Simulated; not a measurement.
# The energy per atom of NaLaF4 (P1)

Wanted: NaLaF4 (P1) at rest, in the settings of the defect cells.

Method: plane-wave PAW DFT, PBEsol; relaxation of a reference phase for chemical potentials; PAW set soft_1.

### 1. The starting structure

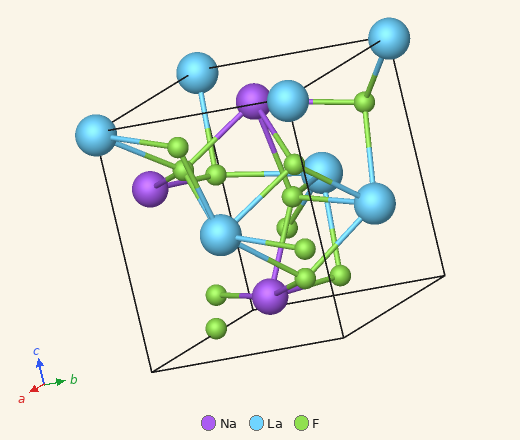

The starting structure, seen slightly off an axis (sodium purple, lanthanum blue, fluorine green). Bonds to atoms that aren't drawn are left out. Some periodic images of atoms are drawn too.

### 2. Reference phase

Cell and atoms are relaxed together, until forces and stress fall under their thresholds.

The input, pbesol/input.yaml:

```yaml
crystal:
  lattice:
    - [6.1277535, 0.0, 0.0]
    - [3.0416108, 6.5165016, 0.0]
    - [3.0570628, 2.062057, 6.1944495]
  atoms:
    - { symbol: Na, position: [0.66692345, 0.48824176, 0.15947592] }
    - { symbol: Na, position: [0.66262903, 0.01365395, 0.67445775] }
    - { symbol: Na, position: [0.32994909, 0.44415044, 0.89281178] }
    - { symbol: La, position: [0.00447564, 0.00572611, 0.98957254] }
    - { symbol: La, position: [0.9962428, 0.50547921, 0.49894889] }
    - { symbol: La, position: [0.33685686, 0.93046277, 0.39816322] }
    - { symbol: F, position: [0.58618368, 0.71963085, 0.65686559] }
    - { symbol: F, position: [0.59429622, 0.17927944, 0.19113096] }
    - { symbol: F, position: [0.37721418, 0.01301793, 0.01868736] }
    - { symbol: F, position: [0.37250658, 0.54771388, 0.49120954] }
    - { symbol: F, position: [0.02912051, 0.2850556, 0.3093965] }
    - { symbol: F, position: [0.04102433, 0.82705837, 0.75916024] }
    - { symbol: F, position: [0.26143505, 0.62924041, 0.1215253] }
    - { symbol: F, position: [0.28019489, 0.13765086, 0.61739732] }
    - { symbol: F, position: [0.74816487, 0.25175755, 0.74169177] }
    - { symbol: F, position: [0.75728395, 0.73800197, 0.22257009] }
    - { symbol: F, position: [0.98535404, 0.38903697, 0.87888128] }
    - { symbol: F, position: [0.97014383, 0.89484093, 0.37805095] }
basis:
  ecutwfc: 420
  xc_grid: 2
hamiltonian:
  xc: pbesol
  pseudopotentials: { kind: paw, paw: { folder: soft_1 }, xc_functional: pbe }
kpoints:
  mp_grid: { grid: [5, 5, 5] }
scf:
  occupations: { method: fermi_dirac, width: 0.01 }
  max_iter: 150
output:
  forces: true
  stress: true
relax:
  f_tol: 0.01
  max_steps: 60
  cell: {}
checkpoint:
  write: "../pbesol.run"
  compress: false
  write_wavefunctions: false
  write_every: 100000
```

Started as:

```console
$ dft run input.yaml --threads 4 --pin off --max-ram 7536MiB --backend cpu --events-out ev --progress --plain --runs-dir out
```

Numbers of over 12 decimals in the logs are rounded to 6 here.

Output:

```text
[... repeated set-up lines and file paths are left out, and long positions are rounded to six places ...]
Engine: dft, aarch64-unknown-linux-gnu
Pseudopotentials: kind: paw
Pseudopotential: Na, paw, valence charge 9, recommended cutoff 420 eV (normal), soft_1/Na.paw
Pseudopotential: La, paw, valence charge 11, recommended cutoff 420 eV (normal), soft_1/La.paw
Pseudopotential: F, paw, valence charge 7, recommended cutoff 420 eV (normal), soft_1/F.paw
Functional definition: PBEsol
  exchange = pbesol_x
  correlation = pbesol_c
Crystal: 18 atoms, lattice volume = 247.354 Å³
Basis set: ecut = 420 eV, 4819 PW (Γ), exchange–correlation on 90×100×100 points (8 copies of the dense FFT grid, shifted against one another)
Bands: 90, of which v1, the nominal top of the filled ones, is band 72 counted from 1 (71 counted from 0)
Symmetry: 1 space group operations
Space group: P1 (ITA 1), of the structure as read, at distance tolerance 6.3e-5 Å
k-points: 63 of 125 (time reversal used)
Non-local potential: Na, projectors of the file, l = 0: 3, l = 1: 2, l = 2: 1
Non-local potential: La, projectors of the file, l = 0: 3, l = 1: 2, l = 2: 2, l = 3: 3
Non-local potential: F, projectors of the file, l = 0: 2, l = 1: 2, l = 2: 1
PAW form: soft (Blöchl's): semilocal exchange-correlation on the pseudo side does not see the compensation charge
PAW frozen core: Na, regenerated for the run's functional, and the local potential with it (the file was generated under x = pbe(κ = 0.804, μ = 0.219515), c = pbe(β = 0.066725))
PAW frozen core: La, regenerated for the run's functional, and the local potential with it (the file was generated under x = pbe(κ = 0.804, μ = 0.219515), c = pbe(β = 0.066725))
PAW frozen core: F, regenerated for the run's functional, and the local potential with it (the file was generated under x = pbe(κ = 0.804, μ = 0.219515), c = pbe(β = 0.066725))
PAW one-centre angular grid: Na, 110 points (default); XC on 64 Gauss nodes
PAW one-centre angular grid: La, 590 points (default); XC on 64 Gauss nodes
PAW one-centre angular grid: F, 110 points (default); XC on 64 Gauss nodes
Initial density: superposition of atomic densities (chi_scale 0.1, normalization cell, long waves kept (reshape's long-wave potential 0.01 eV rms))
Initial wavefunctions: pseudopotential atomic-orbital guess
Functional: x = pbesol(κ = 0.804, μ = 0.123457), c = pbesol(β = 0.046)
SCF iter   1: F=—  HF=-32566.079071 eV  |F-HF|=—  |Δ(HF+E_count)|=         —  Δρ=1.80e-1  dr2=8.23e1  ethr=3.10e-3  ⟨swp⟩=6.0  Hψ=19446  notcnv=0
preconditioner: auto → Resta (q_TF=auto, 2.493 Å⁻¹)  ε∞=8.5  [insulator: Δε(μ)=1.329 eV  Ē_g=9.212 eV  σ=0.010 eV  W_gap=1.00  n_scr=60 (ndim 8)  ℏωp=25.2 eV  f_vac=0.003  D(μ)=0.00/eV (n_scr^D=0)  ε∞_Penn≈8.5]
SCF iter   2: F=—  HF=-32554.757430 eV  |F-HF|=—  |Δ(HF+E_count)|=    1.13e1  Δρ=6.10e-2  dr2=1.52e1  ethr=3.10e-3  ⟨swp⟩=3.0  Hψ=12827  notcnv=0  defer=152
SCF iter   3: F=—  HF=-32551.964079 eV  |F-HF|=—  |Δ(HF+E_count)|=    2.79e0  Δρ=3.39e-2  dr2=4.95e0  ethr=3.10e-3  ⟨swp⟩=3.8  Hψ=14857  notcnv=0  defer=190
SCF iter   4: F=—  HF=-32550.412444 eV  |F-HF|=—  |Δ(HF+E_count)|=    1.55e0  Δρ=1.12e-2  dr2=4.27e-1  ethr=3.10e-3  ⟨swp⟩=3.4  Hψ=12423  notcnv=0  defer=252
SCF iter   5: F=—  HF=-32550.282423 eV  |F-HF|=—  |Δ(HF+E_count)|=   1.30e-1  Δρ=3.92e-3  dr2=3.81e-2  ethr=2.96e-4  ⟨swp⟩=5.8  Hψ=13025  notcnv=0  defer=253
SCF iter   6: F=—  HF=-32550.275930 eV  |F-HF|=—  |Δ(HF+E_count)|=   6.49e-3  Δρ=2.23e-3  dr2=8.72e-3  ethr=2.65e-5  ⟨swp⟩=9.4  Hψ=15881  notcnv=0  defer=165
SCF iter   7: F=—  HF=-32550.273514 eV  |F-HF|=—  |Δ(HF+E_count)|=   2.42e-3  Δρ=7.64e-4  dr2=1.42e-3  ethr=6.06e-6  ⟨swp⟩=8.2  Hψ=13224  notcnv=0  defer=163
SCF iter   8: F=—  HF=-32550.273174 eV  |F-HF|=—  |Δ(HF+E_count)|=   3.40e-4  Δρ=2.92e-4  dr2=3.62e-4  ethr=9.88e-7  ⟨swp⟩=6.5  Hψ=12834  notcnv=0  defer=156
SCF iter   9: F=—  HF=-32550.273147 eV  |F-HF|=—  |Δ(HF+E_count)|=   2.73e-5  Δρ=1.14e-4  dr2=5.40e-5  ethr=2.51e-7  ⟨swp⟩=3.4  Hψ=10073  notcnv=0  defer=141
SCF iter  10: F=—  HF=-32550.273154 eV  |F-HF|=—  |Δ(HF+E_count)|=   7.52e-6  Δρ=8.76e-5  dr2=1.22e-5  ethr=3.75e-8  ⟨swp⟩=2.3  Hψ=10883  notcnv=0  defer=138
SCF iter  11: F=—  HF=-32550.273154 eV  |F-HF|=—  |Δ(HF+E_count)|=   3.91e-7  Δρ=1.45e-5  dr2=7.41e-7  ethr=8.48e-9  ⟨swp⟩=2.0  Hψ=9775  notcnv=0  defer=136
SCF iter  12: F=—  HF=-32550.273154 eV  |F-HF|=—  |Δ(HF+E_count)|=   5.55e-7  Δρ=8.23e-6  dr2=1.39e-7  ethr=5.14e-10  ⟨swp⟩=2.0  Hψ=9792  notcnv=0  defer=135
SCF iter  13: F=-32550.273154 eV  HF=-32550.273154 eV  |F-HF|=1.03e-8  |Δ(HF+E_count)|=   1.61e-8  Δρ=3.35e-6  dr2=2.64e-8  ethr=6.94e-11  ⟨swp⟩=4.0  Hψ=19152  notcnv=0
SCF 1 converged in 13 iterations: F = -32550.273154 eV  dr2 = 2.64e-8
  greatest PAW one-centre occupation: 0.999 electrons in one spin orbital (limit 2), on the Na atom at site 1 (counted from 0), in its partial waves of l = 0
relax step   1: F+E_penalty+E_count = -32550.27315425 eV  Δ(F+E_penalty+E_count) = +0.000e0 eV  max|allowed force component| = 1.589e-1 eV/Å  Δτ_max = 0.0000 Å  P = -0.621 GPa  Ω = 247.354 Å³  (13 SCF iters, dr2 threshold 1.00e-7 eV, accepted)
[... the SCF cycles and remarks between the steps are left out from here to the last step ...]
relax step   2: F+E_penalty+E_count = -32550.28314958 eV  Δ(F+E_penalty+E_count) = -9.995e-3 eV  max|allowed force component| = 1.092e-1 eV/Å  Δτ_max = 0.0401 Å  P = +1.357 GPa  Ω = 245.200 Å³  energy of the carried Pulay correction = +4.809e-3 eV  (7 SCF iters, dr2 threshold 1.80e-6 eV, accepted)
relax step   3: F+E_penalty+E_count = -32550.29367054 eV  Δ(F+E_penalty+E_count) = -1.052e-2 eV  max|allowed force component| = 2.450e-2 eV/Å  Δτ_max = 0.0130 Å  P = +0.155 GPa  Ω = 247.355 Å³  energy of the carried Pulay correction = -1.897e-6 eV  (5 SCF iters, dr2 threshold 1.80e-6 eV, accepted)
relax step   4: F+E_penalty+E_count = -32550.29313498 eV  Δ(F+E_penalty+E_count) = +5.356e-4 eV  max|allowed force component| = 3.794e-2 eV/Å  Δτ_max = 0.0610 Å  P = -0.025 GPa  Ω = 248.112 Å³  energy of the carried Pulay correction = -1.683e-3 eV  (8 SCF iters, dr2 threshold 1.02e-7 eV, accepted)
relax step   5: F+E_penalty+E_count = -32550.29415503 eV  Δ(F+E_penalty+E_count) = -1.020e-3 eV  max|allowed force component| = 5.265e-3 eV/Å  Δτ_max = 0.0251 Å  P = +0.002 GPa  Ω = 248.010 Å³  energy of the carried Pulay correction = -1.456e-3 eV  (7 SCF iters, dr2 threshold 9.00e-8 eV, accepted)
Initial wavefunctions: pseudopotential atomic-orbital guess (no wavefunctions were taken with the density)
iter 1 solved again at ethr=1.60e-7 eV; its pass at ethr=3.10e-3 eV (dr2=2.31e-4 eV) is discarded
SCF iter   1: F=—  HF=-32550.295999 eV  |F-HF|=—  |Δ(HF+E_count)|=         —  Δρ=7.27e-5  dr2=1.15e-6  ethr=1.60e-7  ⟨swp⟩=3.7  Hψ=36282  notcnv=0
SCF iter   2: F=—  HF=-32550.296050 eV  |F-HF|=—  |Δ(HF+E_count)|=   5.13e-5  Δρ=3.61e-5  dr2=2.84e-7  ethr=7.97e-10  ⟨swp⟩=2.0  Hψ=9836  notcnv=0
SCF iter   3: F=—  HF=-32550.296070 eV  |F-HF|=—  |Δ(HF+E_count)|=   2.00e-5  Δρ=7.50e-6  dr2=3.85e-8  ethr=1.98e-10  ⟨swp⟩=2.1  Hψ=8237  notcnv=0
SCF iter   4: F=—  HF=-32550.296070 eV  |F-HF|=—  |Δ(HF+E_count)|=   3.78e-7  Δρ=7.55e-7  dr2=1.10e-9  ethr=2.67e-11  ⟨swp⟩=2.0  Hψ=9840  notcnv=0
SCF iter   5: F=—  HF=-32550.296070 eV  |F-HF|=—  |Δ(HF+E_count)|=   1.14e-9  Δρ=3.10e-7  dr2=2.54e-10  ethr=1.00e-12  ⟨swp⟩=4.4  Hψ=19407  notcnv=0
SCF iter   6: F=-32550.296070 eV  HF=-32550.296070 eV  |F-HF|=1.09e-11  |Δ(HF+E_count)|=  1.60e-10  Δρ=1.53e-7  dr2=4.56e-11  ethr=1.00e-12  ⟨swp⟩=4.0  Hψ=18531  notcnv=0
SCF 6 converged in 6 iterations: F = -32550.296070 eV  dr2 = 4.56e-11
relax step   6: F+E_penalty+E_count = -32550.29607018 eV  Δ(F+E_penalty+E_count) = -1.915e-3 eV  max|allowed force component| = 5.292e-3 eV/Å  Δτ_max = 0.0000 Å  P = +0.017 GPa  Ω = 248.010 Å³  stress off target by 4.05e-2 GPa  SCF on the basis re-selected at this cell (its energy is not comparable with the rows above)  (6 SCF iters)
basis re-selected at this cell: Δ(F+E_penalty+E_count) = -1.915e-3 eV, ΔP = +0.015 GPa vs the last step (what re-selecting the basis moved, of the pressure what is left beyond the Pulay correction that the steps carried, after the strain that the cell walked [...]
SCF converged after 6 iterations
Free energy (F): -32550.296070 eV
Harris-Foulkes:  -32550.296070 eV  (|F-HF|=1.09e-11)
Internal energy: -32550.296070 eV  (E = F + TS)
E sigma→0 (E₀):  -32550.296070 eV
Fermi energy:    7.029517 eV
--- Per-component energies (eV) ---
  E_band       = -1021.156675
  E_kinetic    = 3272.214415
  E_local      = -11511.923589  (includes V_loc(G=0)·N_el)
  E_nonlocal   = 2150.472599
  E_hartree    = 4107.299218
  E_xc         = -1452.904905
  E_vxc        = -1760.097533  (∫ρ·V_xc dr)
  E_paw        = -19212.611018  (= ΣΔE_a)
  E_vpaw       = -1386.429469  (= ΣTr[D̂ρ^β])
  E_aug_tail   = 0.008589  (compensation charges beyond the density's cutoff)
  E_ewald      = -9904.031882
  E_core_change = 1.180502  (= ΣΔE_core)
  E_smearing   = -0.000000  (= −TS)
  E_closure    = 0.000000  (closes the sum)
  Σ components = -32550.296070   (vs F -32550.296070, Δ=0.00e0)
--- Forces (eV/Å), atoms counted from 1 ---
  atom   1  Na    -0.00006669    -0.00046711     0.00080233
  atom   2  Na     0.00095217     0.00034996    -0.00080969
  atom   3  Na     0.00166066     0.00019073    -0.00059724
  atom   4  La    -0.00193686     0.00468050     0.00125392
  atom   5  La     0.00058637    -0.00327284     0.00142002
  atom   6  La    -0.00237115     0.00213060    -0.00529176
  atom   7  F      0.00174481     0.00184416     0.00205992
  atom   8  F     -0.00079695    -0.00249421     0.00026694
  atom   9  F      0.00023432    -0.00168233    -0.00117631
  atom  10  F      0.00106149     0.00036735     0.00026087
  atom  11  F      0.00027290    -0.00128581     0.00128232
  atom  12  F     -0.00236931     0.00008462     0.00030016
  atom  13  F      0.00159242    -0.00035787    -0.00131628
  atom  14  F      0.00099851    -0.00106581     0.00071548
  atom  15  F      0.00077051    -0.00061294     0.00087769
  atom  16  F     -0.00247251     0.00018117     0.00016957
  atom  17  F      0.00076835     0.00194498    -0.00173224
  atom  18  F     -0.00062961    -0.00053424     0.00151144
  max |Σ_I F_I| component: 2.87e-6 eV/Å
--- Stress (GPa, compression-positive) ---
        0.039523       0.000077       0.000904
        0.000077       0.014779       0.033382
        0.000904       0.033382      -0.003711
  P = ⅓ Tr σ = 0.0169 GPa (0.169 kbar)
--- Relaxed structure (5 steps of the walk, 5 accepted, 1 SCFs on fresh bases) ---
  F+E_penalty+E_count = -32550.29607018 eV   max|allowed force component| = 5.292e-3 eV/Å   (the final SCF, on the basis selected at the relaxed cell)
  cell:  # Å, volume = 248.0097 Å³
    - [6.154659, 0.00350408, -0.000964207]
    - [3.058692, 6.523065, 0.031676]
    - [3.070690, 2.095897, 6.188996]
  atoms:
    - { symbol: Na, position: [0.666453, 0.484974, 0.163749] }
    - { symbol: Na, position: [0.663016, 0.008606, 0.678333] }
    - { symbol: Na, position: [0.329345, 0.438596, 0.898199] }
    - { symbol: La, position: [0.003774, 0.006319, 0.989538] }
    - { symbol: La, position: [0.996838, 0.506539, 0.497495] }
    - { symbol: La, position: [0.336218, 0.930684, 0.399015] }
    - { symbol: F, position: [0.589741, 0.718550, 0.651548] }
    - { symbol: F, position: [0.595021, 0.176796, 0.187789] }
    - { symbol: F, position: [0.370085, 0.015805, 0.021592] }
    - { symbol: F, position: [0.366786, 0.551263, 0.490974] }
    - { symbol: F, position: [0.036592, 0.287731, 0.307195] }
    - { symbol: F, position: [0.045148, 0.828084, 0.760131] }
    - { symbol: F, position: [0.258752, 0.631947, 0.121990] }
    - { symbol: F, position: [0.280458, 0.137858, 0.616921] }
    - { symbol: F, position: [0.752738, 0.250531, 0.738197] }
    - { symbol: F, position: [0.755546, 0.740164, 0.222984] }
    - { symbol: F, position: [0.981855, 0.388853, 0.877162] }
    - { symbol: F, position: [0.971632, 0.896695, 0.377184] }
```

Run time: 3.6 min. Hardware: 4 threads of Arm Neoverse V2, shared host; peak memory 1.4 GiB; 14 min of CPU time.

Relaxation path:

| step | energy less that of the first step (eV) | largest force component (eV/Å) | pressure (GPa) | volume (Å³) |
| --- | --- | --- | --- | --- |
| 1 | 0.0000 | 0.1589 | -0.62 | 247.35 |
| 2 | -0.0100 | 0.1092 | 1.36 | 245.20 |
| 3 | -0.0205 | 0.0245 | 0.16 | 247.35 |
| 4 | -0.0200 | 0.0379 | -0.02 | 248.11 |
| 5 | -0.0210 | 0.0053 | 0.00 | 248.01 |
| 6* | -0.0229 | 0.0053 | 0.02 | 248.01 |

Relaxation steps marked * repeat the geometry before them on a plane-wave basis chosen anew for their cell, so energy and pressure can jump there.

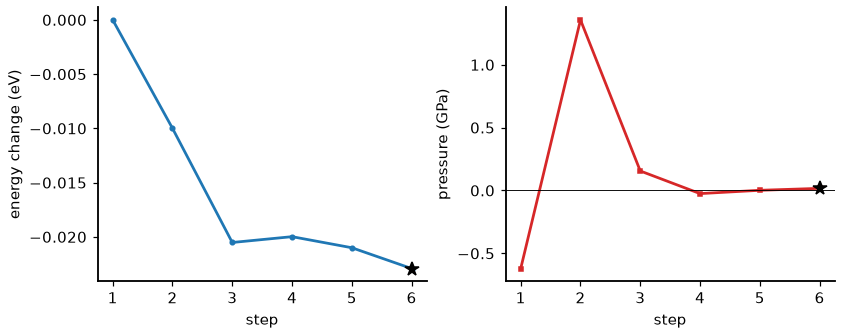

Energy and pressure along the relaxation. Stars mark steps on a basis chosen anew.

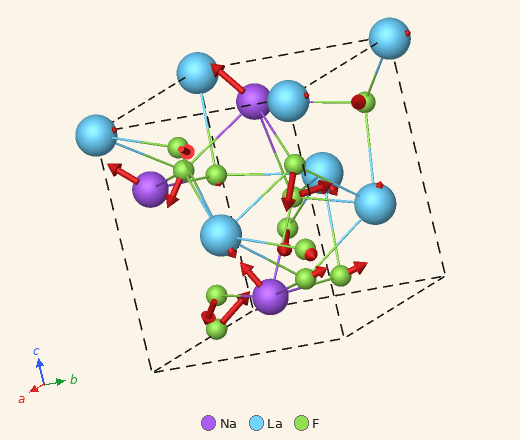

Displacements in the relaxation, exaggerated, measured against the changing cell; the longest in the cell stands for 0.05 Å. Bonds to atoms that aren't drawn are left out. Some periodic images of atoms are drawn too.

| cell as run | before | after | change |
| --- | --- | --- | --- |
| a (Å) | 6.128 | 6.155 | +0.4 % |
| b (Å) | 7.191 | 7.205 | +0.2 % |
| c (Å) | 7.209 | 7.220 | +0.2 % |
| α (°) | 63.99 | 63.44 | -0.9 % |
| β (°) | 64.91 | 64.83 | -0.1 % |
| γ (°) | 64.98 | 64.85 | -0.2 % |
| volume (Å³/atom) | 13.74 | 13.78 | +0.3 % |

The atoms that moved most (Å, as changes of fractional coordinates times the final cell):

| atom | dx | dy | dz | length |
| --- | --- | --- | --- | --- |
| F11 | 0.047 | 0.013 | -0.014 | 0.051 |
| Na3 | -0.004 | -0.025 | 0.033 | 0.042 |
| F9 | -0.026 | 0.024 | 0.018 | 0.040 |
| F7 | 0.002 | -0.018 | -0.033 | 0.038 |
| Na2 | -0.001 | -0.025 | 0.024 | 0.034 |
| F8 | -0.013 | -0.023 | -0.021 | 0.034 |
| F10 | -0.025 | 0.023 | -0.001 | 0.034 |
| F12 | 0.031 | 0.009 | 0.006 | 0.033 |

Final coordinates:

```xyz
18
Lattice="6.1547 0.0035 -0.0010 3.0587 6.5231 0.0317 3.0707 2.0959 6.1890" Properties=species:S:1:pos:R:3 pbc="T T T"
Na    6.0880    3.5091    1.0282
Na    6.1899    1.4802    4.1978
Na    6.1266    4.7447    5.5725
La    3.0811    2.1152    6.1244
La    9.2122    4.3504    3.0941
La    6.1412    6.9084    2.4987
F     7.8282    6.0548    4.0546
F     4.7796    1.5489    1.1672
F     2.3924    0.1497    0.1338
F     5.4512    4.6262    3.0557
F     2.0486    2.5209    1.9103
F     5.1448    6.9950    4.7306
F     3.9001    4.3788    0.7748
F     4.0422    2.1932    3.8222
F     7.6659    3.1841    4.5759
F     7.5988    5.2981    1.4028
F     9.9259    4.3784    5.4401
F     9.8810    6.6431    2.3619
```

This step gave:

```yaml
energy_per_atom_on_the_program_s_zero: -1808.3498 eV
```

The relaxation ends with a largest force component of 0.0053 eV/Å and a pressure of 0.02 GPa.

### 3. What came out

```json
{
  "formation energy from Na (bcc), La (dhcp) and F (F2 molecule)": "-3.693 eV/atom",
  "volume per atom, start and end": "13.74 and 13.78 Å³",
  "cell vectors at the end, lengths": "6.155, 7.205, 7.220 Å"
}
```

**Reading.** The cell grew by 0.3 % in volume. First to last step the energy falls by 0.023 eV, across changes of basis; the largest move, 0.05 Å, is that of F11. The energy per atom is on the program's own zero and has a meaning only in differences between runs alike.

[Logs are printed without paths, hosts, clocks, repeated set-up lines and the standing remarks that a program may print on its own settings, such as how far it seeks lower states.]

[Elemental Th, Pa, Ac and Ra were run at their measured lattice, without relaxation.]

[Hosts, paths, dates, database ids (printed as entryN), source tags and the programs' standing remarks are cut or masked in the printed files.]
